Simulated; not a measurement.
CsCrH8N2O8: field-gradient calculation (part 1 of 2)

CsCrH8N2O8 (I-42m, 20 atoms in the cell), computed with DFT, PBE, plane-wave PAW, default files, scalar-relativistic, spin-polarised.

The structure derives from an entry of the Crystallography Open Database. Figures and captions count atoms from 1; the log counts them from 0 in places.

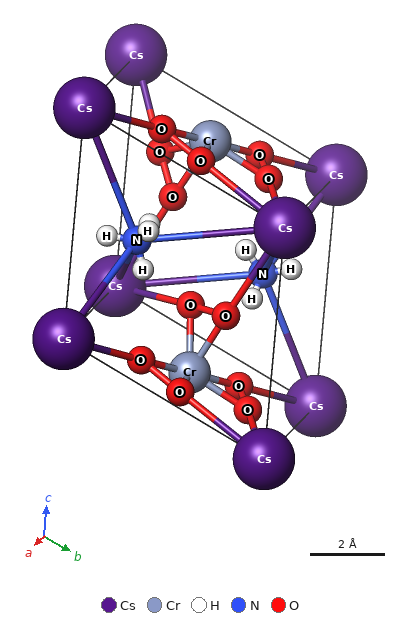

The structure as given in the input (ball-and-stick view of the cell of the calculation, seen slightly off an axis).

The input
```yaml
crystal:
  lattice:
    - [-3.5193, 3.5193, 4.0874]
    - [3.5193, -3.5193, 4.0874]
    - [3.5193, 3.5193, -4.0874]
  atoms:
    - { symbol: Cs, position: [0.0, 0.0, 0.0] }
    - { symbol: Cr, position: [0.5, 0.5, 0.0], spin: 3.0 }
    - { symbol: H, position: [0.901, 0.334, 0.617] }
    - { symbol: H, position: [0.666, 0.283, 0.567] }
    - { symbol: H, position: [0.717, 0.284, 0.383] }
    - { symbol: H, position: [0.716, 0.099, 0.433] }
    - { symbol: H, position: [0.099, 0.716, 0.433] }
    - { symbol: H, position: [0.334, 0.901, 0.617] }
    - { symbol: H, position: [0.283, 0.666, 0.567] }
    - { symbol: H, position: [0.284, 0.717, 0.383] }
    - { symbol: "N", position: [0.75, 0.25, 0.5] }
    - { symbol: "N", position: [0.25, 0.75, 0.5] }
    - { symbol: O, position: [0.2012, 0.2012, 0.7316] }
    - { symbol: O, position: [0.7988, 0.5304, 0.0] }
    - { symbol: O, position: [0.4696, 0.4696, 0.2684] }
    - { symbol: O, position: [0.5304, 0.7988, 0.0] }
    - { symbol: O, position: [0.30253, 0.30253, 0.61206] }
    - { symbol: O, position: [0.69747, 0.30953, 0.0] }
    - { symbol: O, position: [0.69047, 0.69047, 0.38794] }
    - { symbol: O, position: [0.30953, 0.69747, 0.0] }
magnetization:
  spin_polarized: true
kpoints:
  mp_grid: { grid: [6, 6, 6] }
scf:
  occupations: { method: fermi_dirac, width: 0.05 }
hamiltonian:
  xc: pbe
  pseudopotentials: { kind: paw }
output:
  forces: true
  stress: true
  populations: true
  efg:
    quadrupole_moments_barn: { Cs: -0.00343, Cr: -0.15, H: 0.00285783, "N": 0.02044, O: -0.02558 }
    contact_densities: true
```

Run as:
```bash
dft run input.yaml --threads 2 --pin off --max-ram 5120MiB --backend cpu --events-out ev --progress --plain --runs-dir out
```

Log
```
Cs: output.efg is read without spin–orbit coupling, which moves field gradients at and beside such atoms by some per cent and up to a factor of two; PAW files take it under magnetization.noncollinear and magnetization.spin_orbit
Engine: dft, aarch64-unknown-linux-gnu
Pseudopotentials: kind: paw
Pseudopotential: Cs, paw, valence charge 9, recommended cutoff 420 eV (normal), Cs.paw
Pseudopotential: Cr, paw, valence charge 14, recommended cutoff 420 eV (normal), Cr.paw
Pseudopotential: H, paw, valence charge 1, recommended cutoff 420 eV (normal), H.paw
Pseudopotential: N, paw, valence charge 5, recommended cutoff 420 eV (normal), N.paw
Pseudopotential: O, paw, valence charge 6, recommended cutoff 420 eV (normal), O.paw
Functional definition: PBE
  parameter kappa = 0.804
  parameter beta = 0.06672455060314922
  exchange = pbe_x(kappa = kappa, mu = beta*pi^2/3)
  correlation = pbe_c(beta = beta)
Crystal: 20 atoms, lattice volume = 202.498 Å³
Basis set: ecut = 420 eV, 3961 PW (Γ), exchange–correlation on 90×90×90 points (8 copies of the dense FFT grid, shifted against one another)
Bands: 66, of which v1, the nominal top of the filled ones, is band 45 counted from 1 (44 counted from 0)
Symmetry: 8 space group operations
Space group: I-42m (ITA 121), of the structure as read, at distance tolerance 5.9e-5 Å
Magnetic group: BNS 121.327 (UNI 987), of the structure as read, at distance tolerance 5.9e-5 Å
k-points: 30 of 216 (time reversal used)
Non-local potential: Cs, projectors of the file, l = 0: 3, l = 1: 2, l = 2: 2, l = 3: 2
Non-local potential: Cr, projectors of the file, l = 0: 3, l = 1: 2, l = 2: 3, l = 3: 1
Non-local potential: H, projectors of the file, l = 0: 2, l = 1: 1
Non-local potential: N, projectors of the file, l = 0: 2, l = 1: 2, l = 2: 1
Non-local potential: O, projectors of the file, l = 0: 2, l = 1: 2, l = 2: 1
PAW form: soft (Blöchl's): semilocal exchange-correlation on the pseudo side does not see the compensation charge
PAW one-centre angular grid: Cs, 194 points (default); XC on 64 Gauss nodes
PAW one-centre angular grid: Cr, 590 points (default); XC on 64 Gauss nodes
PAW one-centre angular grid: H, 110 points (default); XC on 64 Gauss nodes
PAW one-centre angular grid: N, 110 points (default); XC on 64 Gauss nodes
PAW one-centre angular grid: O, 110 points (default); XC on 64 Gauss nodes
Initial density: superposition of atomic densities (chi_scale 0.1, normalization cell, long waves kept (reshape's long-wave potential 0.01 eV rms))
Starting moments: Σ|m| = 3 μB on 1 of 20 sites
Initial wavefunctions: pseudopotential atomic-orbital guess
Functional: x = pbe(κ = 0.804, μ = 0.2195149727645171), c = pbe(β = 0.06672455060314922)
SCF iter   1: F=—  HF=-14480.203727 eV  |F-HF|=—  |Δ(HF+E_count)|=         —  Δρ=8.86e-2 (↑8.31e-2 ↓8.86e-2)  dr2=3.77e1  dr2_m=1.59e0  M=1.000 μB ∫|m|=1.643 μB  β_m=0.30  ethr=3.10e-3  ⟨swp⟩=6.0  Hψ=17582  notcnv=0  defer=347
Mixer restart at iter 1: flushing history
preconditioner: auto → Resta (q_TF=auto, 2.379 Å⁻¹)  ε∞=3.3  [insulator: Δε(μ)=1.120 eV  Ē_g=14.889 eV  σ=0.050 eV  W_gap=1.00  n_scr=50 (ndim 8)  ℏωp=22.6 eV  f_vac=0.010  D(μ)=0.00/eV (n_scr^D=0)  ε∞_Penn≈3.3]
spin=Collinear: Resta preconditioning applied to the charge; magnetization (m = ρ↑ − ρ↓) channel mixes plain (no charge-response kernel on spin).
SCF iter   2: F=—  HF=-14471.085112 eV  |F-HF|=—  |Δ(HF+E_count)|=    9.12e0  Δρ=5.51e-2 (↑5.51e-2 ↓5.46e-2)  dr2=1.40e1  dr2_m=8.74e-1  M=1.000 μB ∫|m|=1.564 μB  β_m=0.52  ethr=3.10e-3  ⟨swp⟩=2.9  Hψ=7772  notcnv=0  defer=765
SCF iter   3: F=—  HF=-14465.834753 eV  |F-HF|=—  |Δ(HF+E_count)|=    5.25e0  Δρ=1.68e-2 (↑1.37e-2 ↓1.68e-2)  dr2=1.31e0  dr2_m=2.87e-2  M=1.000 μB ∫|m|=1.548 μB  β_m=0.53  ethr=3.10e-3  ⟨swp⟩=3.4  Hψ=9530  notcnv=0  defer=777
SCF iter   4: F=—  HF=-14465.665594 eV  |F-HF|=—  |Δ(HF+E_count)|=   1.69e-1  Δρ=8.84e-3 (↑8.84e-3 ↓6.02e-3)  dr2=3.16e-1  dr2_m=1.42e-2  M=1.000 μB ∫|m|=1.458 μB  β_m=0.58  ethr=1.47e-3  ⟨swp⟩=3.2  Hψ=8026  notcnv=0  defer=738
SCF iter   5: F=—  HF=-14465.662135 eV  |F-HF|=—  |Δ(HF+E_count)|=   3.46e-3  Δρ=2.63e-3 (↑2.63e-3 ↓1.91e-3)  dr2=4.52e-2  dr2_m=9.89e-4  M=1.000 μB ∫|m|=1.453 μB  β_m=0.75  ethr=3.55e-4  ⟨swp⟩=2.0  Hψ=4893  notcnv=0  defer=744
SCF iter   6: F=—  HF=-14465.676714 eV  |F-HF|=—  |Δ(HF+E_count)|=   1.46e-2  Δρ=1.80e-3 (↑1.75e-3 ↓1.80e-3)  dr2=2.17e-2  dr2_m=2.65e-5  M=1.000 μB ∫|m|=1.445 μB  β_m=0.61  ethr=5.07e-5  ⟨swp⟩=2.0  Hψ=6522  notcnv=0  defer=744
SCF iter   7: F=—  HF=-14465.675343 eV  |F-HF|=—  |Δ(HF+E_count)|=   1.37e-3  Δρ=3.38e-4 (↑3.20e-4 ↓3.38e-4)  dr2=9.76e-4  dr2_m=6.55e-6  M=1.000 μB ∫|m|=1.440 μB  β_m=0.66  ethr=2.43e-5  ⟨swp⟩=2.0  Hψ=5540  notcnv=0  defer=744
SCF iter   8: F=—  HF=-14465.675642 eV  |F-HF|=—  |Δ(HF+E_count)|=   2.99e-4  Δρ=1.11e-4 (↑1.11e-4 ↓1.06e-4)  dr2=1.36e-4  dr2_m=5.21e-7  M=1.000 μB ∫|m|=1.439 μB  β_m=0.79  ethr=1.10e-6  ⟨swp⟩=2.0  Hψ=6361  notcnv=0  defer=744
SCF iter   9: F=—  HF=-14465.675707 eV  |F-HF|=—  |Δ(HF+E_count)|=   6.48e-5  Δρ=5.74e-5 (↑5.74e-5 ↓4.86e-5)  dr2=2.15e-5  dr2_m=7.91e-8  M=1.000 μB ∫|m|=1.439 μB  β_m=0.85  ethr=1.52e-7  ⟨swp⟩=2.0  Hψ=5730  notcnv=0  defer=744
SCF iter  10: F=—  HF=-14465.675543 eV  |F-HF|=—  |Δ(HF+E_count)|=   1.63e-4  Δρ=2.30e-5 (↑2.30e-5 ↓2.30e-5)  dr2=4.72e-6  dr2_m=3.63e-9  M=1.000 μB ∫|m|=1.439 μB  β_m=0.91  ethr=2.42e-8  ⟨swp⟩=2.0  Hψ=5630  notcnv=0  defer=744
SCF iter  11: F=—  HF=-14465.675544 eV  |F-HF|=—  |Δ(HF+E_count)|=   2.43e-7  Δρ=4.26e-6 (↑4.26e-6 ↓3.39e-6)  dr2=1.21e-7  dr2_m=9.85e-10  M=1.000 μB ∫|m|=1.439 μB  β_m=0.91  ethr=5.30e-9  ⟨swp⟩=2.4  Hψ=5846  notcnv=0  defer=744
SCF iter  12: F=—  HF=-14465.675544 eV  |F-HF|=—  |Δ(HF+E_count)|=   8.52e-8  Δρ=3.07e-6 (↑3.07e-6 ↓2.15e-6)  dr2=6.41e-8  dr2_m=4.67e-10  M=1.000 μB ∫|m|=1.439 μB  β_m=0.96  ethr=1.36e-10  ⟨swp⟩=2.0  Hψ=5946  notcnv=0  defer=744
SCF iter  13: F=-14465.675544 eV  HF=-14465.675544 eV  |F-HF|=5.86e-8  |Δ(HF+E_count)|=   1.78e-8  Δρ=2.68e-6 (↑2.68e-6 ↓2.40e-6)  dr2=6.14e-8  dr2_m=6.24e-11  M=1.000 μB ∫|m|=1.439 μB  ethr=7.20e-11  ⟨swp⟩=12.2  Hψ=23088  notcnv=0
SCF 1 converged in 13 iterations: F = -14465.675544 eV  dr2 = 6.14e-8
  greatest PAW one-centre occupation: 1.000 electrons in one spin orbital (limit 2), on the Cr atom at site 1 (counted from 0), in its partial waves of l = 0
```

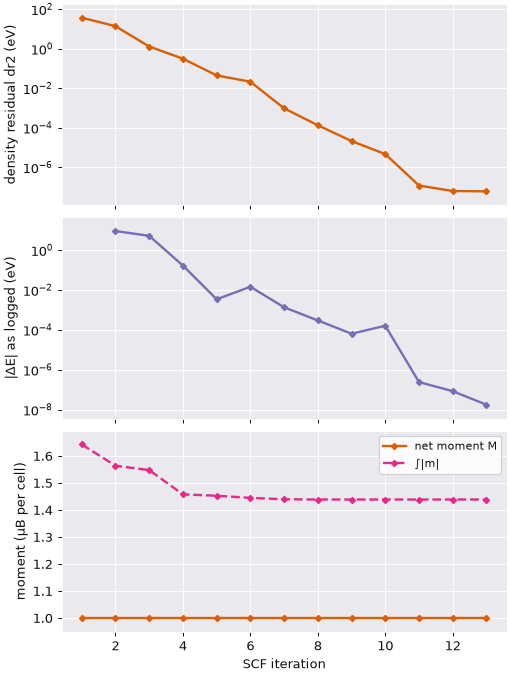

Convergence of the self-consistent field: density residual dr2, size of the energy change and magnetic moment against the SCF iteration. The residual falls at every step. The net moment stays at 1.0 μB per cell.

```
SCF converged after 13 iterations
Magnetization: 1.0000 μB (45.0000 up, 44.0000 down)
Absolute magnetization: 1.4491 μB (∫|ρ↑−ρ↓|, with the PAW one-centre terms)
Spin contamination: 0.0229 ħ² per cell (⟨S²⟩ above its minimum at these occupations)
Per-site moments (μB) at R_I (Å): [(-0.0010150176928719293, 1.2566328071638826), (0.9443850505142249, 0.7821229992209042), (2.7919777144551167e-5, 0.3408838355901556), (2.7919777144551343e-5, 0.3408838355901555), (2.7919777144550713e-5, 0.34088383559015606), (2.7919777144552312e-5, 0.3408838355901557), (2.7919777144547657e-5, 0.3408838355901557), (2.7919777144543296e-5, 0.3408838355901556), (2.791977714454651e-5, 0.3408838355901555), (2.7919777144538732e-5, 0.34088383559015606), (0.0004006052490811154, 0.3408838355901555), (0.0004006052490810886, 0.3408838355901555), (-0.021987269006009284, 0.5961098165844284), (-0.02198726900600925, 0.5961098165844282), (-0.02198726900600928, 0.5961098165844286), (-0.02198726900600929, 0.5961098165844282), (-0.006535886323480706, 0.5961098165844284), (-0.006535886323480651, 0.5961098165844282), (-0.006535886323480813, 0.5961098165844286), (-0.006535886323480661, 0.5961098165844282)]
Free energy (F): -14465.675544 eV
Harris-Foulkes:  -14465.675544 eV  (|F-HF|=5.86e-8)
Internal energy: -14465.675544 eV  (E = F + TS)
E sigma→0 (E₀):  -14465.675544 eV
Entropy (-TS):   -0.000000 eV (-0.000 meV/atom)
Fermi energy:    5.351899 eV
--- Per-component energies (eV) ---
  E_band       = -785.155317
  E_kinetic    = 2297.469102
  E_local      = -8494.097963  (includes V_loc(G=0)·N_el)
  E_nonlocal   = 617.327874
  E_hartree    = 3346.366035
  E_xc         = -1100.008806
  E_vxc        = -1307.308713  (∫ρ·V_xc dr)
  E_paw        = -7788.432459  (= ΣΔE_a)
  E_vpaw       = -591.296363  (= ΣTr[D̂ρ^β])
  E_aug_tail   = 0.004802  (compensation charges beyond the density's cutoff)
  E_ewald      = -3344.304128
  E_smearing   = -0.000000  (= −TS)
  E_closure    = 0.000000  (closes the sum)
  Σ components = -14465.675544   (vs F -14465.675544, Δ=0.00e0)
--- Forces (eV/Å), atoms counted from 1 ---
  atom   1  Cs     0.00000000     0.00000000    -0.00000000
  atom   2  Cr    -0.00000000     0.00000000     0.00000000
  atom   3  H      3.39902237    12.77424697     9.13054226
  atom   4  H     12.77424697    -3.39902237    -9.13054226
  atom   5  H     -3.39902237   -12.77424697     9.13054226
  atom   6  H    -12.77424697     3.39902237    -9.13054226
  atom   7  H      3.39902237   -12.77424697    -9.13054226
  atom   8  H     12.77424697     3.39902237     9.13054226
  atom   9  H     -3.39902237    12.77424697    -9.13054226
  atom  10  H    -12.77424697    -3.39902237     9.13054226
  atom  11  N     -0.00000000     0.00000000     0.00000000
  atom  12  N      0.00000000     0.00000000    -0.00000000
  atom  13  O     -0.03170870    -0.03170870    -0.03822238
  atom  14  O     -0.03170870     0.03170870     0.03822238
  atom  15  O      0.03170870     0.03170870    -0.03822238
  atom  16  O      0.03170870    -0.03170870     0.03822238
  atom  17  O     -0.14442409    -0.14442409    -0.08689449
  atom  18  O     -0.14442409     0.14442409     0.08689449
  atom  19  O      0.14442409     0.14442409    -0.08689449
  atom  20  O      0.14442409    -0.14442409     0.08689449
  max |Σ_I F_I| component: 3.58e-15 eV/Å
--- Stress (GPa, compression-positive) ---
       28.883412      -0.000000      -0.000000
       -0.000000      28.883412      -0.000000
       -0.000000      -0.000000      28.174986
  P = ⅓ Tr σ = 28.6473 GPa (286.473 kbar)
```

Timing: the run behind this (20 atoms in its input) took 2.6 min of wall time on 2 threads of Arm Neoverse N1, with a peak memory of 0.92 GiB. The host was shared, so the time is rough. The program was a development build.
